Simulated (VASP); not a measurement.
# The band structure of GeS, by element

GeS, orthorhombic, space group Pnma (No. 62), a = 10.519 Å, b = 3.601 Å and c = 4.398 Å. Calculated in VASP with the r²SCAN functional (3 × 7 × 6 k-points). The size of the dots shows how much of each state lies on each element, as shares of the weight projected on atoms.

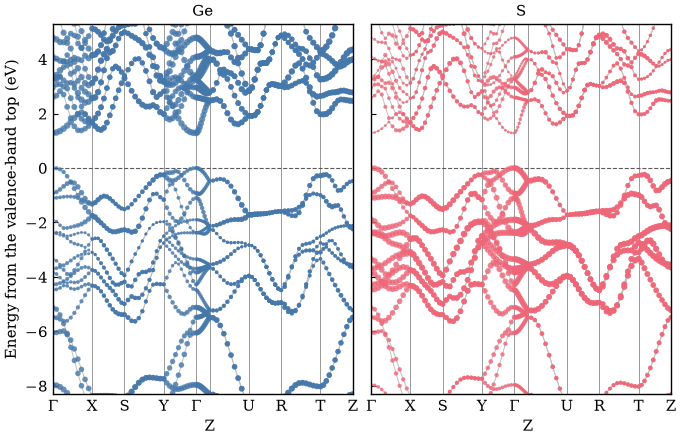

At the valence-band top, at Γ, 66 % of the weight lies on S and 34 % on Ge. At the conduction-band bottom, at Γ, 85 % of the weight lies on Ge and 15 % on S. Both band edges lie at Γ on this path. The smallest gap on the path, 1.29 eV, is a vertical one to within 0.01 eV. The run leaves out spin–orbit coupling, which splits some of these bands by up to a few tenths of an eV.

Cost of the run (VASP, SCF and bands, r2SCAN+rVV10, GeS, 8 atoms, k-mesh 3×7×6, cutoff 410 eV): 4.7 min of wall time on 4 MPI ranks of Intel Xeon 6975P-C (Granite Rapids), shared host.
